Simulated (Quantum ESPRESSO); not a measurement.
## MnCO3: parallel and opposed starts

Wanted: the moments of MnCO3 and the energy of each order that was tried.

Calculated with Quantum ESPRESSO 7.5; LDA; plane waves with GBRV 1.5 LDA potentials, no spin-orbit coupling.

## Step 1: The structure

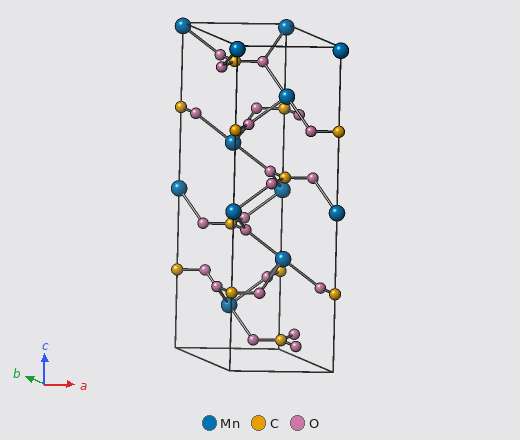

The starting structure, seen slightly off an axis (manganese blue, carbon orange, oxygen pink). This picture shows the conventional cell, with its axes. Bonds to atoms that aren't drawn are left out. Some periodic images of atoms are drawn too.

The cell comes from Materials Project 2023-11-01, a database of computed structures, and need not be the stable phase.

## Step 2: Run 1 (ferro ++)

The signs are those of the starting moments on the seeded atoms, the atoms that are given a moment.

The input, pw.in:

```
&CONTROL
  calculation = 'scf'
  prefix = 'pwscf'
  outdir = './tmp'
  pseudo_dir = './pseudo'
  disk_io = 'nowf'
/
&SYSTEM
  ibrav = 0
  celldm(1) = 8
  nat = 10
  ntyp = 3
  ecutwfc = 40
  ecutrho = 280
  nbnd = 55
  occupations = 'smearing'
  smearing = 'fd'
  degauss = 0.00367493
  nspin = 2
  starting_magnetization(1) = 0.3
  starting_magnetization(2) = 0
  starting_magnetization(3) = 0
/
&ELECTRONS
  conv_thr = 2d-08
  electron_maxstep = 150
  mixing_beta = 0.3
/
ATOMIC_SPECIES
Mn     54.9380 mn_lda_v1.5.uspp.F.UPF
C      12.0110 c_lda_v1.2.uspp.F.UPF
O      15.9990 o_lda_v1.2.uspp.F.UPF
CELL_PARAMETERS alat
   0.5642953246049    0.3257960575594    1.2210413062477
  -0.5642953246049    0.3257960575594    1.2210413062477
   0.0000000000000   -0.6515921151189    1.2210413062477
ATOMIC_POSITIONS crystal
Mn      0.9898762800    0.9898762800    0.9898762800
Mn      0.4898762800    0.4898762800    0.4898762800
C       0.7403212100    0.7403212100    0.7403212100
C       0.2403212100    0.2403212100    0.2403212100
O       0.2410439500    0.5101445800    0.9694996900
O       0.9694996900    0.2410439500    0.5101445800
O       0.5101445800    0.9694996900    0.2410439500
O       0.4694996900    0.0101445800    0.7410439500
O       0.0101445800    0.7410439500    0.4694996900
O       0.7410439500    0.4694996900    0.0101445800
K_POINTS automatic
6 6 6 0 0 0
```

On the command line:

```
$ OMP_NUM_THREADS=1 mpirun -n 4 pw.x -nk 4 -in pw.in > pw.out
```

The program printed:

```text
Program PWSCF v.7.5 starts

     Message from routine setup:
     using ibrav=0 with symmetry is DISCOURAGED, use correct ibrav instead

     K-points division:     npool     =       4
     Subspace diagonalization in iterative solution of the eigenvalue problem:

     G-vector sticks info
     --------------------
     sticks:   dense  smooth     PW     G-vecs:    dense   smooth      PW
     Sum        2029    1159    361                54509    23535    4017

     Using Slab Decomposition

     bravais-lattice index     =            0
     lattice parameter (alat)  =       8.0000  a.u.
     unit-cell volume          =     689.6105 (a.u.)^3
     number of atoms/cell      =           10
     number of atomic types    =            3
     number of electrons       =        74.00
     number of Kohn-Sham states=           55
     kinetic-energy cutoff     =      40.0000  Ry
     charge density cutoff     =     280.0000  Ry
     scf convergence threshold =      2.0E-08
     mixing beta               =       0.3000
     number of iterations used =            8  plain     mixing
     Exchange-correlation= SLA  PZ   NOGX NOGC
                           (   1   1   0   0   0   0   0)

     celldm(1)=   8.000000  celldm(2)=   0.000000  celldm(3)=   0.000000
     celldm(4)=   0.000000  celldm(5)=   0.000000  celldm(6)=   0.000000

     crystal axes: (cart. coord. in units of alat)
               a(1) = (   0.564295   0.325796   1.221041 )
               a(2) = (  -0.564295   0.325796   1.221041 )
               a(3) = (   0.000000  -0.651592   1.221041 )

     reciprocal axes: (cart. coord. in units 2 pi/alat)
               b(1) = (  0.886061  0.511567  0.272991 )
               b(2) = ( -0.886061  0.511567  0.272991 )
               b(3) = (  0.000000 -1.023135  0.272991 )

     PseudoPot. # 1 for Mn read from file:
     mn_lda_v1.5.uspp.F.UPF
     Pseudo is Ultrasoft + core correction, Zval = 15.0
     Generated by new atomic code, or converted to UPF format
     Using radial grid of  859 points,  6 beta functions with:
                l(1) =   0
                l(2) =   0
                l(3) =   1
                l(4) =   1
                l(5) =   2
                l(6) =   2
     Q(r) pseudized with  8 coefficients,  rinner =    0.950   0.950   0.950
                                                       0.950   0.950

     PseudoPot. # 2 for C  read from file:
     c_lda_v1.2.uspp.F.UPF
     Pseudo is Ultrasoft + core correction, Zval =  4.0
     Generated by new atomic code, or converted to UPF format
     Using radial grid of  721 points,  4 beta functions with:
                l(1) =   0
                l(2) =   0
                l(3) =   1
                l(4) =   1
     Q(r) pseudized with  8 coefficients,  rinner =    1.100   1.100   1.100

     PseudoPot. # 3 for O  read from file:
     o_lda_v1.2.uspp.F.UPF
     Pseudo is Ultrasoft + core correction, Zval =  6.0
     Generated by new atomic code, or converted to UPF format
     Using radial grid of  737 points,  5 beta functions with:
                l(1) =   0
                l(2) =   0
                l(3) =   1
                l(4) =   1
                l(5) =   2
     Q(r) pseudized with  8 coefficients,  rinner =    0.900   0.900   0.900
                                                       0.900   0.900

     atomic species   valence    mass     pseudopotential
     Mn               15.00    54.93800     Mn( 1.00)
     C                 4.00    12.01100     C ( 1.00)
     O                 6.00    15.99900     O ( 1.00)

     Starting magnetic structure
     atomic species   magnetization
     Mn              0.300
     C               0.000
     O               0.000

      6 Sym. Ops. (no inversion) found ( 3 have fractional translation)

   Cartesian axes

     site n.     atom                  positions (alat units)
         1        Mn     tau(   1) = (  -0.0000000  -0.0000000   3.6260395  )
         2        Mn     tau(   2) = (   0.0000000  -0.0000000   1.7944775  )
         3        C      tau(   3) = (  -0.0000000  -0.0000000   2.7118883  )
         4        C      tau(   4) = (  -0.0000000  -0.0000000   0.8803264  )
         5        O      tau(   5) = (  -0.1518522  -0.3869841   2.1010314  )
         6        O      tau(   6) = (   0.4110642   0.0619842   2.1010314  )
         7        O      tau(   7) = (  -0.2592119   0.3249999   2.1010314  )
         8        O      tau(   8) = (   0.2592119  -0.3265922   1.4905107  )
         9        O      tau(   9) = (  -0.4124431  -0.0611880   1.4905107  )
        10        O      tau(  10) = (   0.1532312   0.3877802   1.4905107  )

     number of k points=    32  Fermi-Dirac smearing, width (Ry)=  0.0037
                       cart. coord. in units 2pi/alat
        k(    1) = (   0.0000000   0.0000000   0.0000000), wk =   0.0046296
        k(    2) = (   0.0000000  -0.1705225   0.0454985), wk =   0.0277778
        k(    3) = (   0.0000000  -0.3410450   0.0909970), wk =   0.0277778
        k(    4) = (   0.0000000   0.5115675  -0.1364955), wk =   0.0138889
        k(    5) = (  -0.1476768  -0.0852612   0.0909970), wk =   0.0277778
        [... 27 further k-points ...]

     Dense  grid:    54509 G-vectors     FFT dimensions: (  60,  60,  60)

     Smooth grid:    23535 G-vectors     FFT dimensions: (  48,  48,  48)

     Check: negative core charge=   -0.000031
     Generating pointlists ...
     new r_m :   0.2128 (alat units)  1.7028 (a.u.) for type    1
     new r_m :   0.1258 (alat units)  1.0068 (a.u.) for type    2
     new r_m :   0.1258 (alat units)  1.0068 (a.u.) for type    3

     Initial potential from superposition of free atoms

     starting charge      72.9998, renormalised to      74.0000
     Starting wfcs are   58 randomized atomic wfcs

     Self-consistent Calculation

     iteration #  1     ecut=    40.00 Ry     beta= 0.30
     Davidson diagonalization with overlap
     ethr =  1.00E-02,  avg # of iterations =  4.8

     total energy              =    -639.07739515 Ry
     estimated scf accuracy    <       1.18887953 Ry

     total magnetization       =    10.00 Bohr mag/cell
     absolute magnetization    =    10.00 Bohr mag/cell

     iteration #  2     ecut=    40.00 Ry     beta= 0.30
     Davidson diagonalization with overlap
     ethr =  1.61E-03,  avg # of iterations =  2.3

     total energy              =    -639.24834774 Ry
     estimated scf accuracy    <       0.08929528 Ry

     total magnetization       =    10.00 Bohr mag/cell
     absolute magnetization    =    10.00 Bohr mag/cell

     iteration #  3     ecut=    40.00 Ry     beta= 0.30
     Davidson diagonalization with overlap
     ethr =  1.21E-04,  avg # of iterations =  7.9

     total energy              =    -639.25274552 Ry
     estimated scf accuracy    <       0.03367054 Ry

     total magnetization       =    10.00 Bohr mag/cell
     absolute magnetization    =    10.00 Bohr mag/cell

     [... further iterations left out ...]

     iteration #  8     ecut=    40.00 Ry     beta= 0.30
     Davidson diagonalization with overlap
     ethr =  2.35E-08,  avg # of iterations =  1.5

     negative rho (up, down):  0.000E+00 2.256E-04

     total energy              =    -639.25452566 Ry
     estimated scf accuracy    <       0.00000115 Ry

     total magnetization       =    10.00 Bohr mag/cell
     absolute magnetization    =    10.00 Bohr mag/cell

     iteration #  9     ecut=    40.00 Ry     beta= 0.30
     Davidson diagonalization with overlap
     ethr =  1.56E-09,  avg # of iterations =  2.5

     negative rho (up, down):  0.000E+00 2.253E-04

     total energy              =    -639.25452601 Ry
     estimated scf accuracy    <       0.00000036 Ry

     total magnetization       =    10.00 Bohr mag/cell
     absolute magnetization    =    10.00 Bohr mag/cell

     iteration # 10     ecut=    40.00 Ry     beta= 0.30
     Davidson diagonalization with overlap
     ethr =  4.90E-10,  avg # of iterations =  2.1

     negative rho (up, down):  0.000E+00 2.247E-04

     total energy              =    -639.25452612 Ry
     estimated scf accuracy    <       0.00000003 Ry

     total magnetization       =    10.00 Bohr mag/cell
     absolute magnetization    =    10.00 Bohr mag/cell

     iteration # 11     ecut=    40.00 Ry     beta= 0.30
     Davidson diagonalization with overlap
     ethr =  3.50E-11,  avg # of iterations =  2.1

     negative rho (up, down):  0.000E+00 2.239E-04

     Magnetic moment per site  (integrated on atomic sphere of radius R)
     atom   1 (R=0.213)  charge= 12.4927  magn=  4.1650
     atom   2 (R=0.213)  charge= 12.4927  magn=  4.1650
     atom   3 (R=0.126)  charge=  1.3139  magn=  0.0222
     atom   4 (R=0.126)  charge=  1.3139  magn=  0.0222
     atom   5 (R=0.126)  charge=  3.3141  magn=  0.0520
     atom   6 (R=0.126)  charge=  3.3141  magn=  0.0520
     atom   7 (R=0.126)  charge=  3.3141  magn=  0.0520
     atom   8 (R=0.126)  charge=  3.3141  magn=  0.0520
     atom   9 (R=0.126)  charge=  3.3141  magn=  0.0520
     atom  10 (R=0.126)  charge=  3.3141  magn=  0.0520

     End of self-consistent calculation

     [... lines left out ...]
     the Fermi energy is     8.9680 ev

!    total energy              =    -639.25452614 Ry
     estimated scf accuracy    <          8.4E-09 Ry
     smearing contrib. (-TS)   =      -0.00000001 Ry
     internal energy E=F+TS    =    -639.25452612 Ry

     The total energy is F=E-TS. E is the sum of the following terms:
     one-electron contribution =    -327.00367404 Ry
     hartree contribution      =     198.16652500 Ry
     xc contribution           =    -103.21688432 Ry
     ewald contribution        =    -407.20049276 Ry

     total magnetization       =    10.00 Bohr mag/cell
     absolute magnetization    =    10.00 Bohr mag/cell

     convergence has been achieved in  11 iterations

=------------------------------------------------------------------------------=
   JOB DONE.
=------------------------------------------------------------------------------=
```

Elapsed: 88 s, on 4 MPI ranks of Arm Neoverse V1, shared host; peak memory 0.74 GiB.

Spin moment in the atom's sphere by atom:

```tsv
atom	spin moment in the atom's sphere (μB)
Mn1	4.17
Mn2	4.17
C3	0.02
C4	0.02
O5	0.05
O6	0.05
O7	0.05
O8	0.05
O9	0.05
O10	0.05
```

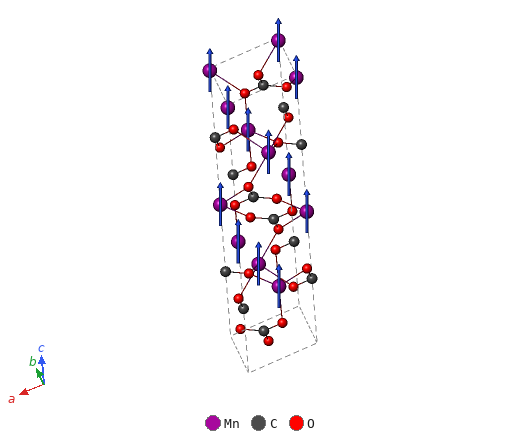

Spin moment in the atom's sphere as arrows, the longest 4.17 μB. Up and down stand for the sign. Arrows give size and sign along the axis of quantisation, drawn up and down the page. Bonds to atoms that aren't drawn are left out. Some periodic images of atoms are drawn too.

This step gave:

```
smearing term TS       : 1.44e-7 eV
magnetization          : 10 μB
absolute magnetization : 10 μB
final state            : ferromagnetic
```

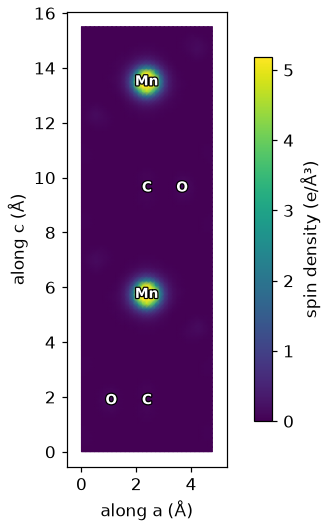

Spin density in the ac plane of the conventional cell at fractional y = 0.000, with atoms of Mn and C and O within 0.2 Å of it. The map starts off the cell's origin, so that atoms lie inside it.

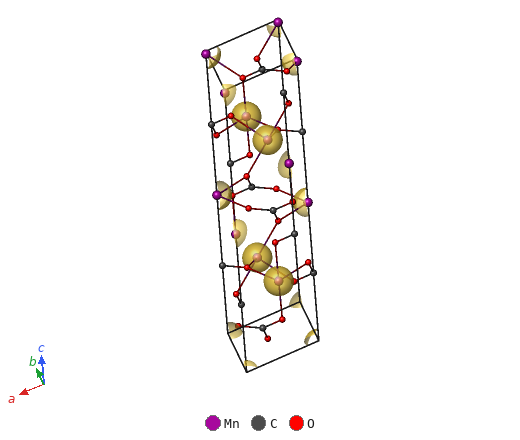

Surface of spin density = 0.56 e/Å³, which holds about 70 % of the integral of its size. Bonds to atoms that aren't drawn are left out.

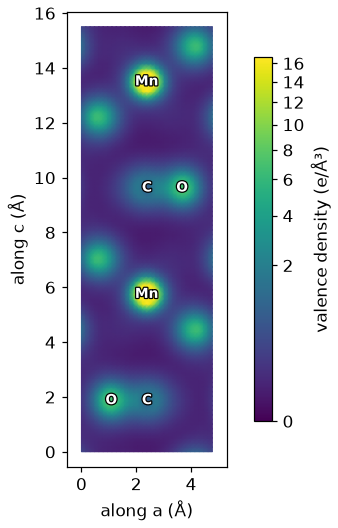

Valence density in the ac plane of the conventional cell at fractional y = 0.000, with atoms of Mn and C and O within 0.2 Å of it. It is the smooth field of the valence electrons, not physical close to the nuclei. The map starts off the cell's origin, so that atoms lie inside it. The colour scale is stretched toward low values.

(Continued in part 2 of 2.)

[Logs and program files are shortened in this print: banners, set-up blocks, solver, clock and traceback lines can be left out without a mark of their own.]

[Logs are printed without paths, hosts, clocks, repeated set-up lines and the standing remarks that a program may print on its own settings, such as how far it seeks lower states.]

[Hosts, paths, dates, database ids (printed as entryN), source tags and the programs' standing remarks are cut or masked in the printed files.]

[Where a cell is said to come from a database of computed structures, the database is the Materials Project.]
